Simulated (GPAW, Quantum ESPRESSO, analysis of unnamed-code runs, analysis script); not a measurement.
## Li_i (8-fold void) in Li2O (Fm-3m): levels and formation energies (Quantum ESPRESSO)

At which Fermi levels does Li_i (8-fold void) in Li2O (Fm-3m) change its charge? Model: a cell of 81 host atoms with 1 Li put in.

Program: Quantum ESPRESSO 7.5. Level of theory: Quantum ESPRESSO plane-wave DFT, PBEsol, GBRV 1.5 PBEsol potentials. Results are calculated unless marked as measured.

### Step 1. Starting point

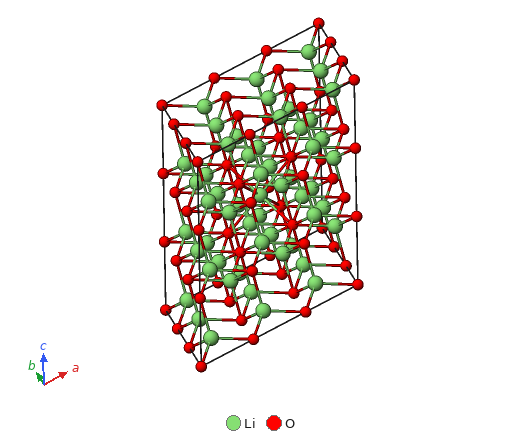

The cell as given, slightly off an axis (lithium green, oxygen red). Some periodic images of atoms are drawn too.

The cell holds 82 atoms: 55 Li and 27 O. Cell: a = 9.719 Å, b = 9.719 Å, c = 9.719 Å, α = 60.0°, β = 60.0°, γ = 60.0°. It derives from Li2O (space group Fm-3m). Nearest the centre at fractional (0.167, 0.833, 0.833): Li82 at 0.00 Å, Li16 at 1.98 Å, Li22 at 1.98 Å, Li26 at 1.98 Å, Li53 at 1.98 Å, Li25 at 1.98 Å, Li8 at 1.98 Å, Li20 at 1.98 Å.

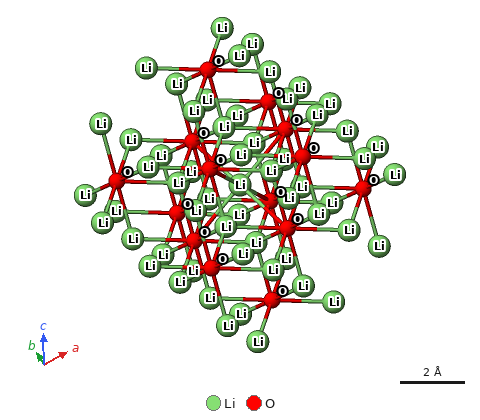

The atoms within 5 Å of the centre.

Coordinates:

```xyz
82
Lattice="0.0000 6.8726 6.8726 6.8726 0.0000 6.8726 6.8726 6.8726 0.0000" Properties=species:S:1:pos:R:3 pbc="T T T"
Li    3.4363    3.4363    3.4363
Li    1.1454    1.1454    1.1454
O     0.0000    0.0000    0.0000
Li    5.7272    5.7272    3.4363
Li    3.4363    3.4363    1.1454
O     2.2909    2.2909    0.0000
Li    8.0180    8.0180    3.4363
Li    5.7272    5.7272    1.1454
O     4.5817    4.5817    0.0000
Li    5.7272    3.4363    5.7272
Li    3.4363    1.1454    3.4363
O     2.2909    0.0000    2.2909
Li    8.0180    5.7272    5.7272
Li    5.7272    3.4363    3.4363
O     4.5817    2.2909    2.2909
Li   10.3089    8.0180    5.7272
Li    8.0180    5.7272    3.4363
O     6.8726    4.5817    2.2909
Li    8.0180    3.4363    8.0180
Li    5.7272    1.1454    5.7272
O     4.5817    0.0000    4.5817
Li   10.3089    5.7272    8.0180
Li    8.0180    3.4363    5.7272
O     6.8726    2.2909    4.5817
Li   12.5997    8.0180    8.0180
Li   10.3089    5.7272    5.7272
O     9.1634    4.5817    4.5817
Li    3.4363    5.7272    5.7272
Li    1.1454    3.4363    3.4363
O     0.0000    2.2909    2.2909
Li    5.7272    8.0180    5.7272
Li    3.4363    5.7272    3.4363
O     2.2909    4.5817    2.2909
Li    8.0180   10.3089    5.7272
Li    5.7272    8.0180    3.4363
O     4.5817    6.8726    2.2909
Li    5.7272    5.7272    8.0180
Li    3.4363    3.4363    5.7272
O     2.2909    2.2909    4.5817
Li    8.0180    8.0180    8.0180
Li    5.7272    5.7272    5.7272
O     4.5817    4.5817    4.5817
Li   10.3089   10.3089    8.0180
Li    8.0180    8.0180    5.7272
O     6.8726    6.8726    4.5817
Li    8.0180    5.7272   10.3089
Li    5.7272    3.4363    8.0180
O     4.5817    2.2909    6.8726
Li   10.3089    8.0180   10.3089
Li    8.0180    5.7272    8.0180
O     6.8726    4.5817    6.8726
Li   12.5997   10.3089   10.3089
Li   10.3089    8.0180    8.0180
O     9.1634    6.8726    6.8726
Li    3.4363    8.0180    8.0180
Li    1.1454    5.7272    5.7272
O     0.0000    4.5817    4.5817
Li    5.7272   10.3089    8.0180
Li    3.4363    8.0180    5.7272
O     2.2909    6.8726    4.5817
Li    8.0180   12.5997    8.0180
Li    5.7272   10.3089    5.7272
O     4.5817    9.1634    4.5817
Li    5.7272    8.0180   10.3089
Li    3.4363    5.7272    8.0180
O     2.2909    4.5817    6.8726
Li    8.0180   10.3089   10.3089
Li    5.7272    8.0180    8.0180
O     4.5817    6.8726    6.8726
Li   10.3089   12.5997   10.3089
Li    8.0180   10.3089    8.0180
O     6.8726    9.1634    6.8726
Li    8.0180    8.0180   12.5997
Li    5.7272    5.7272   10.3089
O     4.5817    4.5817    9.1634
Li   10.3089   10.3089   12.5997
Li    8.0180    8.0180   10.3089
O     6.8726    6.8726    9.1634
Li   12.5997   12.5997   12.5997
Li   10.3089   10.3089   10.3089
O     9.1634    9.1634    9.1634
Li   11.4543    6.8726    6.8726
```

Screening for the image-charge correction: ε∞ = 2.94, ε0 = 7.43, from a response run on this crystal (DFPT, PBEsol, ph.x of Quantum ESPRESSO) at that run's own cell.

The cell's shortest repeat is 9.7 Å.

### Step 2. Quantum ESPRESSO: the charge states

Each charge needs its own total energy at its own relaxed structure. The first state starts from small random displacements of the atoms near the defect, and the others from the structure of a charge already relaxed. A uniform background keeps charged cells neutral.

Method: Quantum ESPRESSO plane-wave DFT, PBEsol, GBRV 1.5 PBEsol potentials. One state in full; the table below says how the others differ.

Contents of pw.in:

```
&CONTROL
  calculation = 'relax'
  prefix = 'pwscf'
  outdir = './tmp'
  pseudo_dir = './pseudo'
  tprnfor = .true.
  disk_io = 'low'
  nstep = 70
  forc_conv_thr = 0.00078
  etot_conv_thr = 0.0001
/
&SYSTEM
  ibrav = 0
  nat = 82
  ntyp = 2
  ecutwfc = 40
  ecutrho = 324
  nbnd = 168
  occupations = 'smearing'
  smearing = 'fd'
  degauss = 0.00073499
  tot_charge = -1
  nosym = .true.
/
&ELECTRONS
  conv_thr = 8d-08
  electron_maxstep = 100
  mixing_beta = 0.5
/
&IONS
  ion_dynamics = 'bfgs'
/
ATOMIC_SPECIES
Li     6.9400 li_pbesol_v1.4.uspp.F.UPF
O     15.9990 o_pbesol_v1.2.uspp.F.UPF
CELL_PARAMETERS angstrom
   0.0000000000    6.8725859232    6.8725859232
   6.8725859232    0.0000000000    6.8725859232
   6.8725859232    6.8725859232    0.0000000000
ATOMIC_POSITIONS crystal
Li     0.2500000000    0.2500000000    0.2500000000
Li     0.0833333333    0.0833333333    0.0833333333
O     -0.0023595394    0.0010680967   -0.0041180774
[... 4 atom lines left out ...]
Li     0.0790976244    0.0888335559    0.7479647907
[... 7 atom lines left out ...]
Li     0.2528101431    0.5875186975    0.9119346141
[... 3 atom lines left out ...]
Li     0.0804659833    0.7493387056    0.0807361733
[... 1 atom line left out ...]
Li     0.2488730959    0.9155710585    0.5795461368
[... 2 atom lines left out ...]
Li     0.2500082518    0.9125002756    0.9224149176
Li     0.0837307133    0.7556049076    0.7457059721
[... 21 atom lines left out ...]
O      0.3276129858    0.6660886220    0.0030107349
[... 4 atom lines left out ...]
Li     0.4140525167    0.7488531043    0.7475384125
O      0.3290983752    0.6722929346    0.6670600697
[... 24 atom lines left out ...]
Li     0.9175348744    0.9146798480    0.9123473018
[... 2 atom lines left out ...]
Li     0.1680359701    0.8378794541    0.8329139177
K_POINTS crystal
1
0.25 0.25 0.25 1.0
```

Contents of pp_potential.in:

```
&INPUTPP
  prefix = 'pwscf'
  outdir = './tmp'
  filplot = 'potential.dat'
  plot_num = 11
/
&PLOT
  nfile = 1
  filepp(1) = 'potential.dat'
  iflag = 3
  output_format = 6
  fileout = 'potential.cube'
/
```

On the command line:

```sh
> OMP_NUM_THREADS=1 mpirun -n 4 pw.x -in pw.in > pw.out
> OMP_NUM_THREADS=1 mpirun -n 4 pp.x -in pp_potential.in > pp_potential.out
```

The log of the run:

```text
[shortened: banners, details of potentials and solvers, and blank lines are left out]
     one sub-group per band group will be used
     scalapack distributed-memory algorithm (size of sub-group:  2*  2 procs)
     bravais-lattice index     =            0
     lattice parameter (alat)  =      18.3668  a.u.
     unit-cell volume          =    4381.1400 (a.u.)^3
     number of atoms/cell      =           82
     number of atomic types    =            2
     number of electrons       =       328.00
     number of Kohn-Sham states=          168
     kinetic-energy cutoff     =      40.0000  Ry
     charge density cutoff     =     324.0000  Ry
     scf convergence threshold =      8.0E-08
     mixing beta               =       0.5000
     number of iterations used =            8  plain     mixing
     energy convergence thresh.=      1.0E-04
     force convergence thresh. =      7.8E-04
     Exchange-correlation= SLA  PW   PSX  PSC
                           (   1   4  10   8   0   0   0)
     nstep                     =           70
     crystal axes: (cart. coord. in units of alat)
               a(1) = (   0.000000   0.707107   0.707107 )
               a(2) = (   0.707107   0.000000   0.707107 )
               a(3) = (   0.707107   0.707107   0.000000 )
     PseudoPot. # 1 for Li read from file:
     li_pbesol_v1.4.uspp.F.UPF
     Pseudo is Ultrasoft, Zval =  3.0
     PseudoPot. # 2 for O  read from file:
     o_pbesol_v1.2.uspp.F.UPF
     Pseudo is Ultrasoft + core correction, Zval =  6.0
[...]
atomic species   valence    mass     pseudopotential
     Li                3.00     6.94000     Li( 1.00)
[...]
Total force =     0.005146     Total SCF correction =     0.000030
[...]
number of scf cycles    =  14
     number of bfgs steps    =  13
     energy             old  =   -1666.7612883508 Ry
     energy             new  =   -1666.7613546634 Ry
     CASE: energy            _new < energy            _old
     new trust radius        =       0.0100041342 bohr
[...]
ATOMIC_POSITIONS (crystal)
Li               0.2487403845        0.2487964306        0.2524018815
[...]
Self-consistent Calculation
     iteration #  1     ecut=    40.00 Ry     beta= 0.50
     total energy              =   -1666.76140785 Ry
     estimated scf accuracy    <       0.00007715 Ry
     iteration #  2     ecut=    40.00 Ry     beta= 0.50
[...]
total energy              =   -1666.76141932 Ry
     estimated scf accuracy    <          4.4E-09 Ry
     iteration #  9     ecut=    40.00 Ry     beta= 0.50
[...]
k = 0.1768 0.1768 0.1768 ( 18717 PWs)   bands (ev):
   -40.8899 -39.3898 -39.3625 -39.3582 -39.3554 -39.3452 -39.3416 -39.2896
[...]
the Fermi energy is     8.2994 ev
!    total energy              =   -1666.76141932 Ry
     estimated scf accuracy    <          6.3E-10 Ry
[...]
convergence has been achieved in   9 iterations
     Forces acting on atoms (cartesian axes, Ry/au):
     atom    1 type  1   force =    -0.00008310    0.00016904   -0.00005968
[...]
Total force =     0.003679     Total SCF correction =     0.000035
[...]
bfgs converged in  15 scf cycles and  14 bfgs steps
[...]
End of BFGS Geometry Optimization
     Final energy             =   -1666.7614193210 Ry
[...]
ATOMIC_POSITIONS (crystal)
Li               0.2487403845        0.2487964306        0.2524018815
[...]
JOB DONE.
```

Elapsed: 19 min, on 4 MPI ranks of Arm Neoverse V1, shared host; peak memory 2.1 GiB.

The runs, on 4 MPI ranks of Arm Neoverse V1, shared host:

| charge | moment held (μB) | k-points | occupations | outcome | force calls | largest force component (eV/Å) | time |
| --- | --- | --- | --- | --- | --- | --- | --- |
| −1 | no spin | one point at (¼, ¼, ¼) | fixed | not converged | - | - | 8.5 min |
| −1 | no spin | one point at (¼, ¼, ¼) | 0.01 eV wide | converged | 15 | 0.019 | 19 min |
| +1 | no spin | one point at (¼, ¼, ¼) | fixed | converged | 8 | 0.016 | 7.9 min |
| 0 | 1 | one point at (¼, ¼, ¼) | fixed | converged | 6 | 0.013 | 14 min |

### Step 3. Corrections and levels

A charged cell interacts with its periodic copies and the background. The energy of a point charge, screened by the host's static dielectric constant, removes the leading part. The potential at far atoms (Gaussian weight of 0.7 Å), less the host's and less the model's, gives a shift, which enters times the charge.

The host is the defect-free supercell at the same k-points; band edges come from the unit cell, dense mesh. Chemical potentials: Li (bcc) and O (O2 molecule), in the same program.

Quantum ESPRESSO, by state, in eV:

```
charge  moment (μB)  energy over the host, electrons at the valence top  point-charge term  shift at far sites  its spread  correction
    −1            0                                            -186.292              0.323               0.207       0.051       0.116
    +1            0                                            -197.334              0.323               0.017       0.040       0.341
     0            1                                            -191.820              0.000               0.114       0.036       0.000
```

Potentials at atomic sites for charge −1, some of the atoms:

```csv
atom,"distance from the model charge, at the starting site (Å)",potential less the host's (eV),point-charge model (eV)
Li26,2.123,-0.230,0.295
Li79,2.132,-0.187,0.291
O3,2.192,-0.022,0.267
Li56,3.809,0.078,-0.049
Li73,3.812,0.089,-0.049
Li74,3.816,0.093,-0.049
Li11,3.818,0.054,-0.050
Li61,3.819,0.051,-0.050
O39,4.001,0.005,-0.061
O18,4.008,0.000,-0.061
Li14,4.973,0.152,-0.090
Li7,4.992,0.112,-0.090
O66,5.102,0.068,-0.103
O75,5.120,0.180,-0.103
Li41,5.945,0.087,-0.134
Li37,5.949,0.085,-0.134
O69,6.869,-0.020,-0.154
```

Levels between the charges obtained, the lowest state of each, in eV from the valence top:

```csv
level,corrected,uncorrected
(+1/0),5.173,5.514
(0/−1),5.645,5.528
```

Limit set by the element alone; other compounds of these elements are not counted. Chemical potentials from the elements' reference states: Li 0.00 eV, O -5.64 eV. Formation energy by charge state (Li-rich; gap 4.89 eV):

```
charge  at valence top (eV)  at conduction bottom (eV)  correction included (eV)
    +1                -1.48                       3.41                      0.34
     0                 3.70                       3.70                      0.00
    −1                 9.34                       4.45                      0.12
```

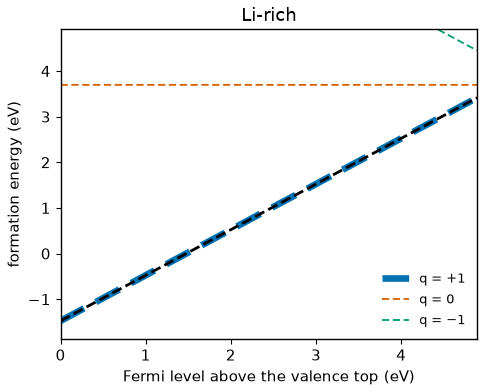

Formation energy against Fermi level; the thick line follows the lowest charge state.

Limit set by the element alone; other compounds of these elements are not counted. Chemical potentials from the elements' reference states: O 0.00 eV, Li -2.82 eV. Formation energies (O-rich), with the Fermi level at the valence top and at the conduction bottom (gap 4.89 eV):

```csv
charge,at valence top (eV),at conduction bottom (eV),correction included (eV)
+1,1.34,6.23,0.34
0,6.52,6.52,0.00
−1,12.16,7.27,0.12
```

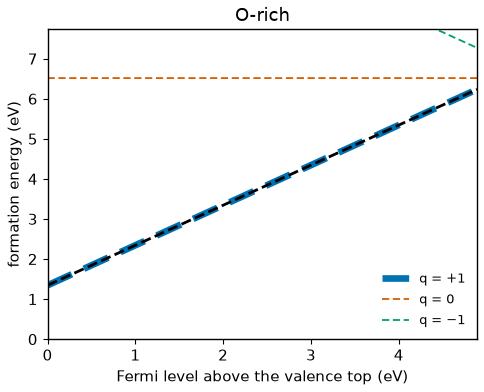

Formation energy against Fermi level; the thick line follows the lowest charge state.

### Step 4. Results

```json
{
 "gap of the host": "4.89 eV",
 "formation energy at charge plus 1, Fermi level at the valence top, the exchanged atoms from their elements": "-1.48 eV"
}
```

In words: With Quantum ESPRESSO, Li_i (8-fold void) has no stable level inside the gap between charges −1 and +1 (the lowest state changes at (+1/0) 5.17 and (0/−1) 5.64 eV), in a gap of 4.89 eV. The largest correction, 0.341 eV at charge +1, is 0.323 eV from the point charge and 0.017 eV from the shift. Of the steps between neighbouring charges, (+1/0) (5.17 eV) and (0/−1) (5.64 eV) lie outside the gap. Where such a step puts a carrier into a host band, it costs more at these k-points than at the band edge (no band-filling term is applied), and its value means little; where the carrier stays bound, the too small gap or a large relaxation puts the step outside. At charge 0 the farther half of the atoms holds 51 % of the site moments, so the unpaired carrier is spread over the cell. At charge −1 and 0 the highest filled level, taken at these k-points, reaches the height of the host's conduction bottom or passes it, so a bound state there is at best a resonance with the band. Under Li-rich conditions the lowest formation energy of the charges run is negative for Fermi levels from 0.00 to 1.48 eV. Where the chemical potentials rest on the O2 molecule, as in the limit rich in that element, it is taken at 0 K, with no correction of the binding and no zero-point energy. Keep in mind: one k-point off the zone centre stands for the whole zone; PBEsol makes the gap too small and tends to spread out bound carriers.

[Logs are printed without paths, hosts, clocks, repeated set-up lines and the standing remarks that a program may print on its own settings, such as how far it seeks lower states.]

[Hosts, paths, dates, database ids (printed as entryN), source tags and the programs' standing remarks are cut or masked in the printed files.]

[Where a table of states has a column of steps, it counts the stored structures, which are thinned; the runs took as many ionic steps or more.]

[For some hosts the program warned that the k-mesh of the response run may be too coarse for force constants and the static dielectric constant; such warnings are not shown here.]
